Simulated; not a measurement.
# Band structure of CaC₂

CaC₂ in the orthorhombic space group Immm, with a = 3.731 Å, b = 4.846 Å and c = 5.261 Å. These bands were computed with PBEsol (a plane-wave cutoff of 420 eV and 8 × 8 × 8 k-points). Dots are the computed points. Zero is the top of the valence band.

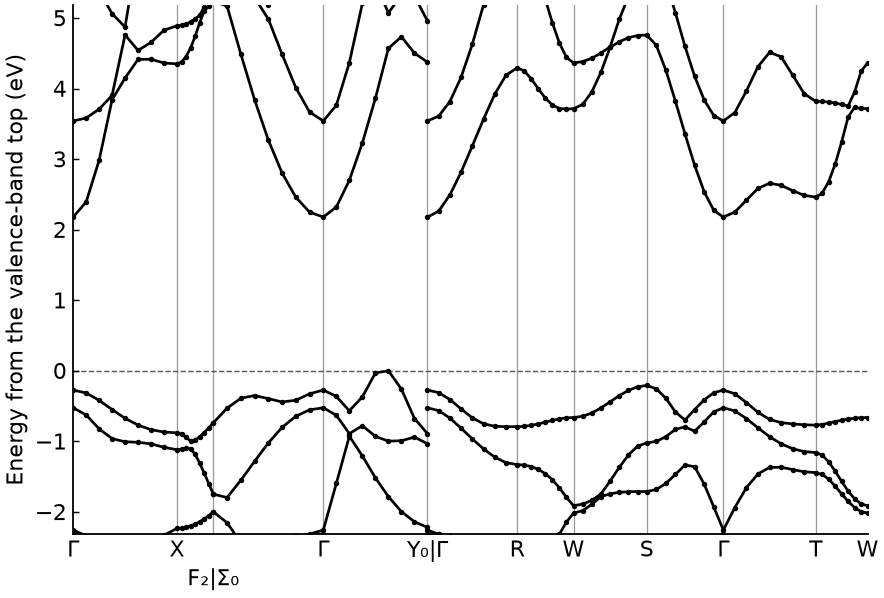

Along this path the valence-band top lies between Y₀ and Γ (about 38 % of the way from Y₀) and the conduction-band bottom at Γ. The gap between them is 2.18 eV and indirect; the smallest vertical gap is 2.45 eV, at Γ. PBEsol as a rule gives too small a gap, so the measured one is probably larger. Whether CaC₂ takes this structure at room conditions isn't tested here.

Wall times of the underlying runs (PBEsol, CaC2, 3 atoms, k-mesh 8×8×8, cutoff 420 eV), all on 4 threads of Arm Neoverse V1, shared host:

| run | dense mesh | wall time |
| --- | --- | --- |
| relaxation of atoms | – | 3.2 s |
| SCF, dense-mesh levels and bands, from a saved state | 12×12×12 | 3.4 s |
